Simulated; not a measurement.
# Where the states of GeS trilayer lie

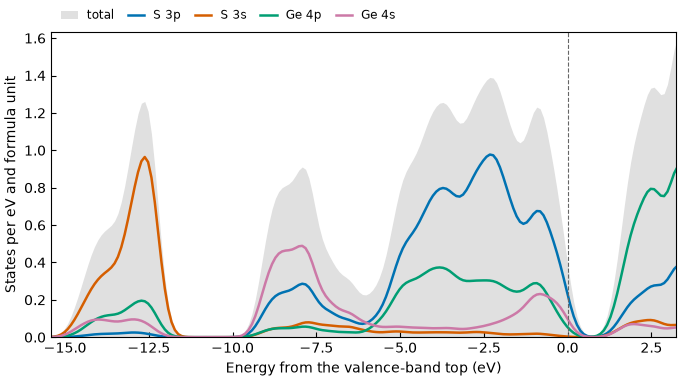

GeS trilayer, with a = 3.646 Å and b = 4.299 Å in the plane. Calculated with the LDA functional (a plane-wave cutoff of 420 eV and 8 × 6 × 1 k-points). The curves are smoothed (Gaussian, σ = 0.25 eV). Zero is the top of the valence band.

At the top of the valence band, within 1 eV of its edge, the states are a mix of S 3p (57 %), Ge 4s (21 %) and Ge 4p (19 %). A gap of 1.4 eV follows; the lowest empty states (up to 1.5 eV above the edge) are a mix of Ge 4p (59 %) and S 3p (20 %). The highest peak of filled states in the plot, at about −2.3 eV, is mostly S 3p (71 %) with Ge 4p (21 %). The filled states in the plot form two groups, 2.8 eV from each other: 8 electrons per formula unit between −9.3 and 0.0 eV (S 3p leads) and 2 electrons per formula unit between −14.8 and −12.1 eV (S 3s leads).

LDA as a rule gives too small a gap.

Cost of the run (SCF, states at listed k-points and DOS, LDA, GeS, 12 atoms, k-mesh 8×6×1, cutoff 420 eV): 73 s of wall time on 4 threads of Arm Neoverse V1, shared host.
